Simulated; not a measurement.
**Single-point calculation of MoS2**

MoS2 (6 atoms in the cell), computed with DFT, PBEsol, plane waves, PAW, no spin polarisation.

The structure derives from a Materials Project entry. Figures and captions count atoms from 1; the log counts them from 0 in places.

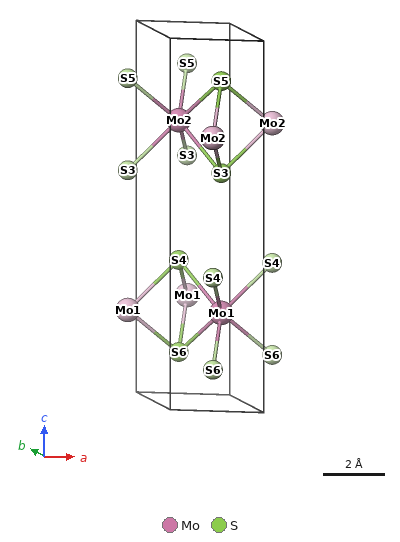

**Figure 1.** The structure as given in the input (ball-and-stick view of the cell of the calculation, seen slightly off an axis; neighbours outside the cell are drawn fainter; atoms are numbered from 1 in the order of the input).

## Input
```yaml
crystal:
  lattice:
    - [3.1413883816, 2.8e-09, 0.0]
    - [-1.5706941933, 2.7205221402, 0.0]
    - [0.0, 0.0, 12.5850876774]
  atoms:
    - { symbol: Mo, position: [0.6666666667, 0.3333333333, 0.25] }
    - { symbol: Mo, position: [0.3333333333, 0.6666666667, 0.75] }
    - { symbol: S, position: [0.6666666667, 0.3333333333, 0.6261196756] }
    - { symbol: S, position: [0.3333333333, 0.6666666667, 0.3738803244] }
    - { symbol: S, position: [0.6666666667, 0.3333333333, 0.8738803244] }
    - { symbol: S, position: [0.3333333333, 0.6666666667, 0.1261196756] }
basis:
  ecutwfc: 420
kpoints:
  mp_grid: { grid: [12, 12, 2] }
hamiltonian:
  xc: pbesol
scf:
  occupations: { method: gaussian, width: 0.02 }
  n_extra_bands: 2
  initial_density: { chi_scale: 0.0 }
output:
  forces: true
  eigenvalues: true
  stress: true
```

Command:
```bash
dft run input.yaml --threads 4 --pin off --max-ram 8192MiB --backend cpu --events-out ev --progress --plain --runs-dir out
```

## Log
```
scf.n_extra_bands = 2 over 26 filled bands (N_el = 52.0): the run solves 28 bands
Engine: dft, aarch64-unknown-linux-gnu
Pseudopotentials: kind: paw
Pseudopotential: Mo, paw, valence charge 14, recommended cutoff 420 eV (normal), Mo.paw
Pseudopotential: S, paw, valence charge 6, recommended cutoff 420 eV (normal), S.paw
Functional definition: PBEsol
  exchange = pbesol_x
  correlation = pbesol_c
Crystal: 6 atoms, lattice volume = 107.555 Å³
Basis set: ecut = 420 eV, 2059 PW (Γ), exchange–correlation on 48×48×180 points (8 copies of the dense FFT grid, shifted against one another)
Bands: 28, of which v1, the nominal top of the filled ones, is band 26 counted from 1 (25 counted from 0)
Symmetry: 24 space group operations
Space group: P63/mmc (ITA 194), of the structure as read, at distance tolerance 4.8e-5 Å
k-points: 38 of 288
Non-local potential: Mo, projectors of the file, l = 0: 3, l = 1: 2, l = 2: 2, l = 3: 1
Non-local potential: S, projectors of the file, l = 0: 2, l = 1: 2, l = 2: 2
PAW form: soft (Blöchl's): semilocal exchange-correlation on the pseudo side does not see the compensation charge
PAW frozen core: Mo, regenerated for the run's functional, and the local potential with it (the file was generated under x = pbe(κ = 0.804, μ = 0.2195149727645171), c = pbe(β = 0.06672455060314922))
PAW frozen core: S, regenerated for the run's functional, and the local potential with it (the file was generated under x = pbe(κ = 0.804, μ = 0.2195149727645171), c = pbe(β = 0.06672455060314922))
PAW one-centre angular grid: Mo, 590 points (default); XC on 64 Gauss nodes
PAW one-centre angular grid: S, 110 points (default); XC on 64 Gauss nodes
Initial density: superposition of atomic densities (chi_scale 0, normalization cell)
Initial wavefunctions: pseudopotential atomic-orbital guess
Functional: x = pbesol(κ = 0.804, μ = 0.12345679012345678), c = pbesol(β = 0.046)
SCF iter   1: F=—  HF=-13343.142539 eV  |F-HF|=—  |Δ(HF+E_count)|=         —  Δρ=8.59e-2  dr2=1.15e1  ethr=3.10e-3  ⟨swp⟩=6.0  Hψ=4423  notcnv=0
preconditioner: auto → Resta (q_TF=auto, 2.417 Å⁻¹)  ε∞=7.9  [insulator: Δε(μ)=0.868 eV  Ē_g=8.169 eV  σ=0.020 eV  W_gap=1.00  n_scr=26 (ndim 8)  ℏωp=21.5 eV  f_vac=0.004  D(μ)=0.00/eV (n_scr^D=0)  ε∞_Penn≈7.9]
SCF iter   2: F=—  HF=-13340.672819 eV  |F-HF|=—  |Δ(HF+E_count)|=    2.47e0  Δρ=2.77e-2  dr2=1.70e0  ethr=3.10e-3  ⟨swp⟩=3.0  Hψ=2489  notcnv=0
SCF iter   3: F=—  HF=-13340.435654 eV  |F-HF|=—  |Δ(HF+E_count)|=   2.37e-1  Δρ=1.68e-2  dr2=3.56e-1  ethr=3.10e-3  ⟨swp⟩=1.7  Hψ=1438  notcnv=0
SCF iter   4: F=—  HF=-13340.340947 eV  |F-HF|=—  |Δ(HF+E_count)|=   9.47e-2  Δρ=2.66e-3  dr2=1.49e-2  ethr=6.84e-4  ⟨swp⟩=2.1  Hψ=1745  notcnv=0
SCF iter   5: F=—  HF=-13340.340881 eV  |F-HF|=—  |Δ(HF+E_count)|=   6.66e-5  Δρ=1.19e-3  dr2=2.22e-3  ethr=2.87e-5  ⟨swp⟩=2.1  Hψ=1753  notcnv=0
SCF iter   6: F=—  HF=-13340.340798 eV  |F-HF|=—  |Δ(HF+E_count)|=   8.24e-5  Δρ=3.01e-4  dr2=1.78e-4  ethr=4.28e-6  ⟨swp⟩=2.4  Hψ=1932  notcnv=0
SCF iter   7: F=—  HF=-13340.340846 eV  |F-HF|=—  |Δ(HF+E_count)|=   4.81e-5  Δρ=1.25e-4  dr2=2.85e-5  ethr=3.43e-7  ⟨swp⟩=2.0  Hψ=1544  notcnv=0
SCF iter   8: F=—  HF=-13340.340823 eV  |F-HF|=—  |Δ(HF+E_count)|=   2.37e-5  Δρ=1.15e-5  dr2=2.06e-7  ethr=5.49e-8  ⟨swp⟩=2.0  Hψ=1602  notcnv=0
SCF iter   9: F=-13340.340823 eV  HF=-13340.340823 eV  |F-HF|=3.65e-9  |Δ(HF+E_count)|=   2.61e-7  Δρ=1.80e-6  dr2=4.80e-9  ethr=1.92e-10  ⟨swp⟩=5.2  Hψ=4467  notcnv=0
SCF 1 converged in 9 iterations: F = -13340.340823 eV  dr2 = 4.80e-9
  greatest PAW one-centre occupation: 0.999 electrons in one spin orbital (limit 2), on the Mo atom at site 1 (counted from 0), in its partial waves of l = 0
SCF converged after 9 iterations
Free energy (F): -13340.340823 eV
Harris-Foulkes:  -13340.340823 eV  (|F-HF|=3.65e-9)
Internal energy: -13340.340823 eV  (E = F + TS)
E sigma→0 (E₀):  -13340.340823 eV
Fermi energy:    11.135210 eV
--- Per-component energies (eV) ---
  E_band       = -321.110296
  E_kinetic    = 1313.339545
  E_local      = -4129.365777  (includes V_loc(G=0)·N_el)
  E_nonlocal   = 402.864919
  E_hartree    = 1605.546592
  E_xc         = -751.658590
  E_vxc        = -809.555140  (∫ρ·V_xc dr)
  E_paw        = -8623.833503  (= ΣΔE_a)
  E_vpaw       = -309.484090  (= ΣTr[D̂ρ^β])
  E_aug_tail   = 0.000061  (compensation charges beyond the density's cutoff)
  E_ewald      = -3157.900466
  E_core_change = 0.666396  (= ΣΔE_core)
  E_smearing   = -0.000000  (= −TS)
  E_closure    = -0.000000  (closes the sum)
  Σ components = -13340.340823   (vs F -13340.340823, Δ=0.00e0)
--- Forces (eV/Å), atoms counted from 1 ---
  atom   1  Mo    -0.00000000     0.00000000     0.00000000
  atom   2  Mo    -0.00000000    -0.00000000     0.00000000
  atom   3  S      0.00000000    -0.00000000    -0.00060094
  atom   4  S     -0.00000000     0.00000000     0.00060094
  atom   5  S      0.00000000    -0.00000000     0.00060094
  atom   6  S     -0.00000000     0.00000000    -0.00060094
  max |Σ_I F_I| component: 9.25e-18 eV/Å
--- Stress (GPa, compression-positive) ---
        0.001897      -0.000000       0.000000
       -0.000000       0.001897       0.000000
        0.000000       0.000000       0.003641
  P = ⅓ Tr σ = 0.0025 GPa (0.025 kbar)
--- Band table (eV; the first three rows and the last of 38) ---
  k-point 0: bands = ["-50.6532", "-50.6532", "-24.8598", "-24.8598", "-24.5952", "-24.5952", "-24.5952", "-24.5952", "-4.2936", "-4.0885", "-3.0070", "-2.6592", "3.8160", "4.6832", "7.2610", "7.4256", "7.4256", "7.4340", "7.4340", "8.5712", "8.5712", "8.6027", "8.6027", "9.3301", "9.5126", "10.6441", "12.9236", "12.9236"]
  k-point 1: bands = ["-50.6532", "-50.6532", "-24.8598", "-24.8598", "-24.5952", "-24.5952", "-24.5952", "-24.5952", "-4.2025", "-4.2025", "-2.8235", "-2.8235", "4.1915", "4.1915", "7.4298", "7.4298", "7.4298", "7.4298", "8.0827", "8.0827", "8.5869", "8.5869", "8.5869", "8.5869", "10.3511", "10.3511", "12.9292", "12.9292"]
  k-point 2: bands = ["-50.6502", "-50.6502", "-24.8539", "-24.8539", "-24.6251", "-24.6251", "-24.6020", "-24.6020", "-4.1835", "-3.9793", "-2.9566", "-2.6195", "3.9407", "4.8050", "7.0408", "7.1830", "7.1972", "7.5382", "7.5505", "8.1124", "8.3965", "8.4316", "8.6881", "9.5261", "9.5592", "10.4705", "12.7848", "12.8215"]
  k-point 37: bands = ["-50.6023", "-50.6023", "-24.9208", "-24.9208", "-24.8709", "-24.8709", "-24.7600", "-24.7600", "-1.8702", "-1.8702", "-1.8481", "-1.8481", "4.4470", "4.4470", "5.2903", "5.2903", "5.8415", "5.8415", "6.3378", "6.3378", "7.2003", "7.2003", "7.8448", "7.8448", "10.0330", "10.0330", "11.8527", "11.8527"]
```

## Summary

- outcome: converged
- space group (tolerance 0.01 Å): P6₃/mmc (194)
- electrons treated: 52
- free energy: −13340.3408 eV
- Fermi energy: 11.135 eV
- gap on the k-point mesh: 0.98 eV
- pressure: 0.00 GPa
- largest force (length of the vector): 0.001 eV/Å
- hardware: 4 threads of Arm Neoverse N1, 60 GiB of memory available, shared host
- wall time: 4 s (CPU time 15 s)
- peak memory: 0.43 GiB

## Notes

Settings chosen away from the usual ones: scf.n_extra_bands set to 2; scf.initial_density.chi_scale set to 0.0.
